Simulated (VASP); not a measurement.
# Cl on the Cs site in Cs2LiYCl6, part 4 of 9

How easily does Cl on the Cs site form in Cs2LiYCl6? The host is relaxed first, then a supercell is run with and without the defect. The start is a cell from a database of measured crystal structures.

VASP 6.6.1, plane waves and PAW; the level of theory is named at each step.

So far. Step 2 (The host at zero pressure): The run ended after 5 ionic steps, 0.214 eV below its first step, once forces and stress met EDIFFG = -0.03. Step 3 (Relax the host again, on a new basis): The start already met the threshold, so nothing moved.

## 5. The supercell without the defect

Level of this step: LDA; plane waves and PAW (Cs_sv, Y_sv, Cl, Li) (VASP).

System of this step: Cs2LiYCl6. The cell holds 80 atoms: 16 Cs, 8 Y, 48 Cl and 8 Li. Its edges and angles: a = 14.329 Å, b = 14.329 Å, c = 14.329 Å, α = 60.0°, β = 60.0°, γ = 60.0°. It derives from Cs2LiYCl6.

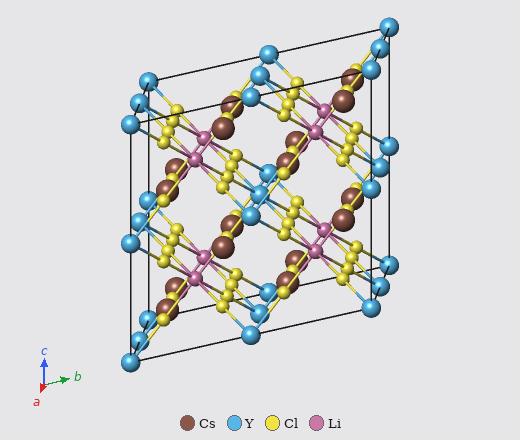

The cell of this step (caesium brown, yttrium blue, chlorine yellow, lithium pink). Bonds to atoms that aren't drawn are left out. Some periodic images of atoms are drawn too.

The same cell, mesh and cutoff without the defect give the energy to subtract and, in a gapped host, the band edges to count from, so that most errors cancel.

Contents of INCAR:

```
SYSTEM = Cs2LiYCl6
PREC = Normal
ENCUT = 300
EDIFF = 1E-05
NELM = 120
ISMEAR = 0
SIGMA = 0.05
LREAL = Auto
ALGO = Fast
GGA = CA
LORBIT = 11
LWAVE = .FALSE.
LCHARG = .FALSE.
```

Contents of POSCAR:

```
Cs2LiYCl6
1.0
    0.0000000000     10.1317993904     10.1317993904
   10.1317993904      0.0000000000     10.1317993904
   10.1317993904     10.1317993904      0.0000000000
Cs Y Cl Li
16 8 48 8
Direct
    0.3750000000      0.3750000000      0.3750000000
    0.3750000000      0.3750000000      0.8750000000
    0.3750000000      0.8750000000      0.3750000000
    0.3750000000      0.8750000000      0.8750000000
    0.8750000000      0.3750000000      0.3750000000
    0.8750000000      0.3750000000      0.8750000000
    0.8750000000      0.8750000000      0.3750000000
    0.8750000000      0.8750000000      0.8750000000
    0.1250000000      0.1250000000      0.1250000000
    0.1250000000      0.1250000000      0.6250000000
    0.1250000000      0.6250000000      0.1250000000
    0.1250000000      0.6250000000      0.6250000000
    0.6250000000      0.1250000000      0.1250000000
    0.6250000000      0.1250000000      0.6250000000
    0.6250000000      0.6250000000      0.1250000000
    0.6250000000      0.6250000000      0.6250000000
    0.0000000000      0.0000000000      0.0000000000
    0.0000000000      0.0000000000      0.5000000000
    0.0000000000      0.5000000000      0.0000000000
    0.0000000000      0.5000000000      0.5000000000
    0.5000000000      0.0000000000      0.0000000000
    0.5000000000      0.0000000000      0.5000000000
    0.5000000000      0.5000000000      0.0000000000
    0.5000000000      0.5000000000      0.5000000000
    0.3725490508      0.3725490508      0.1274509492
    0.3725490508      0.3725490508      0.6274509492
    0.3725490508      0.8725490508      0.1274509492
    0.3725490508      0.8725490508      0.6274509492
    0.8725490508      0.3725490508      0.1274509492
    0.8725490508      0.3725490508      0.6274509492
    0.8725490508      0.8725490508      0.1274509492
    0.8725490508      0.8725490508      0.6274509492
    0.1274509492      0.1274509492      0.3725490508
    0.1274509492      0.1274509492      0.8725490508
    0.1274509492      0.6274509492      0.3725490508
    0.1274509492      0.6274509492      0.8725490508
    0.6274509492      0.1274509492      0.3725490508
    0.6274509492      0.1274509492      0.8725490508
    0.6274509492      0.6274509492      0.3725490508
    0.6274509492      0.6274509492      0.8725490508
    0.3725490508      0.1274509492      0.3725490508
    0.3725490508      0.1274509492      0.8725490508
    0.3725490508      0.6274509492      0.3725490508
    0.3725490508      0.6274509492      0.8725490508
    0.8725490508      0.1274509492      0.3725490508
    0.8725490508      0.1274509492      0.8725490508
    0.8725490508      0.6274509492      0.3725490508
    0.8725490508      0.6274509492      0.8725490508
    0.1274509492      0.3725490508      0.3725490508
    0.1274509492      0.3725490508      0.8725490508
    0.1274509492      0.8725490508      0.3725490508
    0.1274509492      0.8725490508      0.8725490508
    0.6274509492      0.3725490508      0.3725490508
    0.6274509492      0.3725490508      0.8725490508
    0.6274509492      0.8725490508      0.3725490508
    0.6274509492      0.8725490508      0.8725490508
    0.1274509492      0.3725490508      0.1274509492
    0.1274509492      0.3725490508      0.6274509492
    0.1274509492      0.8725490508      0.1274509492
    0.1274509492      0.8725490508      0.6274509492
    0.6274509492      0.3725490508      0.1274509492
    0.6274509492      0.3725490508      0.6274509492
    0.6274509492      0.8725490508      0.1274509492
    0.6274509492      0.8725490508      0.6274509492
    0.3725490508      0.1274509492      0.1274509492
    0.3725490508      0.1274509492      0.6274509492
    0.3725490508      0.6274509492      0.1274509492
    0.3725490508      0.6274509492      0.6274509492
    0.8725490508      0.1274509492      0.1274509492
    0.8725490508      0.1274509492      0.6274509492
    0.8725490508      0.6274509492      0.1274509492
    0.8725490508      0.6274509492      0.6274509492
    0.2500000000      0.2500000000      0.2500000000
    0.2500000000      0.2500000000      0.7500000000
    0.2500000000      0.7500000000      0.2500000000
    0.2500000000      0.7500000000      0.7500000000
    0.7500000000      0.2500000000      0.2500000000
    0.7500000000      0.2500000000      0.7500000000
    0.7500000000      0.7500000000      0.2500000000
    0.7500000000      0.7500000000      0.7500000000
```

Contents of KPOINTS:

```
Automatic mesh
0
Gamma
1 1 1
0 0 0
```

PAW data sets: Cs_sv, Y_sv, Cl and Li (LDA family, release 64).

Started as:

```sh
> export OMP_NUM_THREADS=5
> mpirun -np 1 vasp_gam
```

The program printed:

```text
[banner, memory and clock lines left out]
running    1 mpi-ranks, on    1 nodes
 distrk:  each k-point on    1 cores,    1 groups
 distr:  one band on    1 cores,    1 groups
 Offloading initialized ...    1 GPUs detected
 POSCAR found type information on POSCAR CsY ClLi
 POSCAR found :  4 types and      80 ions
 LDA part: xc-table for (Slater(with rela. corr.)+CA(PZ))
 , standard interpolation
 POSCAR, INCAR and KPOINTS ok, starting setup
 FFT: planning ... GRIDC
 FFT: planning ... GRID_SOFT
 FFT: planning ... GRID
 WAVECAR not read
 entering main loop
       N       E                     dE             d eps       ncg     rms          rms(c)
DAV:   1     0.531544080653E+04    0.53154E+04   -0.20882E+05   690   0.102E+03
DAV:   2     0.333378866006E+03   -0.49821E+04   -0.47670E+04  1035   0.287E+02
DAV:   3    -0.357969268679E+03   -0.69135E+03   -0.68744E+03   804   0.111E+02
DAV:   4    -0.385489571692E+03   -0.27520E+02   -0.27474E+02   884   0.227E+01
DAV:   5    -0.386691948329E+03   -0.12024E+01   -0.12020E+01  1068   0.406E+00    0.924E+01
RMM:   6    -0.372532489075E+03    0.14159E+02   -0.29421E+01   787   0.552E+00    0.685E+01
RMM:   7    -0.374489640497E+03   -0.19572E+01   -0.53575E+01   853   0.678E+00    0.185E+01
RMM:   8    -0.371594083927E+03    0.28956E+01   -0.24216E+01   812   0.516E+00    0.634E+00
RMM:   9    -0.371260320183E+03    0.33376E+00   -0.16462E+00   828   0.166E+00    0.257E+00
RMM:  10    -0.371292792206E+03   -0.32472E-01   -0.44769E-01   956   0.538E-01    0.170E+00
RMM:  11    -0.371310439549E+03   -0.17647E-01   -0.10928E-01  1171   0.266E-01    0.206E+00
RMM:  12    -0.371295428386E+03    0.15011E-01   -0.36837E-02  1006   0.254E-01    0.116E+00
RMM:  13    -0.371285872822E+03    0.95556E-02   -0.26536E-02   991   0.207E-01    0.439E-01
RMM:  14    -0.371286426474E+03   -0.55365E-03   -0.51840E-03  1237   0.859E-02    0.594E-01
RMM:  15    -0.371286119325E+03    0.30715E-03   -0.14430E-03  1215   0.418E-02    0.743E-01
RMM:  16    -0.371285309836E+03    0.80949E-03   -0.95617E-04  1110   0.360E-02    0.110E+00
RMM:  17    -0.371285237222E+03    0.72614E-04   -0.31465E-03  1203   0.541E-02    0.142E+00
RMM:  18    -0.371285133992E+03    0.10323E-03   -0.40106E-04  1085   0.229E-02    0.121E+00
RMM:  19    -0.371285068685E+03    0.65307E-04   -0.15772E-04   898   0.109E-02    0.110E+00
RMM:  20    -0.371284883433E+03    0.18525E-03   -0.15476E-04  1062   0.135E-02    0.840E-01
RMM:  21    -0.371284751993E+03    0.13144E-03   -0.16668E-04  1083   0.137E-02    0.555E-01
RMM:  22    -0.371284715294E+03    0.36700E-04   -0.51598E-05   820   0.838E-03    0.409E-01
RMM:  23    -0.371284678221E+03    0.37072E-04   -0.88224E-05   960   0.102E-02    0.175E-01
RMM:  24    -0.371284671558E+03    0.66636E-05   -0.35959E-05   649   0.670E-03
   1 F= -.37128467E+03 E0= -.37128467E+03  d E =-.578674E-19
```

Wall time 2 min (1 × NVIDIA H100 80GB HBM3, 81559 MiB with 1 MPI rank of AMD EPYC 7R13 (Zen 3), card shared with another run, shared host); peak memory 2 GiB.

OUTCAR, selected parts (step 5):

```text
   k-points           NKPTS =      1   k-points in BZ     NKDIM =      1   number of bands    NBANDS=    345

   ENCUT  =  300.0 eV  22.05 Ry    4.70 a.u.  20.24 20.24 20.24*2*pi/ulx,y,z

   NELECT =     576.0000    total number of electrons

 E-fermi :   0.5531

 k-point     1 :       0.0000    0.0000    0.0000
  band No.  band energies     occupation
    ...
    284       0.2033      2.00000
    285       0.2033      2.00000
    286       0.2298      2.00000
    287       0.2298      2.00000
    288       0.2298      2.00000
    289       4.9040      0.00000
    290       4.9040      0.00000
    291       4.9040      0.00000
    292       5.0898      0.00000
    293       5.0898      0.00000
    ...

  Total       -0.6929110     -0.6929110     -0.6929110      0.0000000      0.0000000     -0.0000000
  in kB       -0.5337013     -0.5337013     -0.5337013      0.0000000      0.0000000     -0.0000000
  external PRESSURE =      -0.5337013 kB  Pullay stress =       0.0000000 kB

 POSITION                                       TOTAL-FORCE (eV/Angst)
 -----------------------------------------------------------------------------------
      7.59885      7.59885      7.59885        -0.000000     -0.000000     -0.000000
     12.66475     12.66475      7.59885        -0.000000     -0.000000     -0.000000
     12.66475      7.59885     12.66475        -0.000000     -0.000000     -0.000000
     17.73065     12.66475     12.66475        -0.000000     -0.000000     -0.000000
      7.59885     12.66475     12.66475        -0.000000     -0.000000     -0.000000
     12.66475     17.73065     12.66475        -0.000000     -0.000000     -0.000000
     12.66475     12.66475     17.73065        -0.000000     -0.000000     -0.000000
     17.73065     17.73065     17.73065        -0.000000     -0.000000     -0.000000
      2.53295      2.53295      2.53295        -0.000000     -0.000000     -0.000000
      7.59885      7.59885      2.53295        -0.000000     -0.000000     -0.000000
      7.59885      2.53295      7.59885        -0.000000     -0.000000     -0.000000
     12.66475      7.59885      7.59885        -0.000000     -0.000000     -0.000000
      2.53295      7.59885      7.59885        -0.000000     -0.000000     -0.000000
      7.59885     12.66475      7.59885        -0.000000     -0.000000     -0.000000
      7.59885      7.59885     12.66475        -0.000000     -0.000000     -0.000000
     12.66475     12.66475     12.66475        -0.000000     -0.000000     -0.000000
      0.00000      0.00000      0.00000        -0.000000     -0.000000     -0.000000
      5.06590      5.06590      0.00000        -0.000000     -0.000000     -0.000000
      5.06590      0.00000      5.06590        -0.000000     -0.000000     -0.000000
     10.13180      5.06590      5.06590        -0.000000     -0.000000     -0.000000
      0.00000      5.06590      5.06590        -0.000000     -0.000000     -0.000000
      5.06590     10.13180      5.06590        -0.000000     -0.000000     -0.000000
      5.06590      5.06590     10.13180        -0.000000     -0.000000     -0.000000
     10.13180     10.13180     10.13180        -0.000000     -0.000000     -0.000000
[...]
-----------------------------------------------------------------------------------
    total drift:                                0.000000      0.000000      0.000000

  FREE ENERGIE OF THE ION-ELECTRON SYSTEM (eV)
  ---------------------------------------------------
  free  energy   TOTEN  =      -371.2846715579 eV

  energy  without entropy=     -371.2846715579  energy(sigma->0) =     -371.28467156

[... 1 part as in an earlier step ...]

[... 9 further parts left out ...]
```

Numbers from this step:

```yaml
electronic_cycles: 24
electrons: 576
free_energy_toten: -371.2847 eV
fermi_energy: 0.5531 eV
gap_on_the_k_mesh: 4.674 eV
```

No direct gap is given, since this cell folds other wave vectors onto the zone centre.

The perfect cell has a gap of 4.67 eV on this mesh, with its valence-band top at 0.230 eV, and charged states follow.

(Continued in part 5 of 9.)

[Lines on the potential files, build, host, timing and source positions are cut from VASP's logs without a mark.]

[Logs are printed without paths, hosts, clocks, repeated set-up lines and the standing remarks that a program may print on its own settings, such as how far it seeks lower states.]

[Hosts, paths, dates, database ids (printed as entryN), source tags and the programs' standing remarks are cut or masked in the printed files.]

[Runs that stopped without an error message from VASP are left out.]

[In band tables of VASP the shares of atoms and orbitals are scaled to a sum of 1 inside the atoms' spheres.]
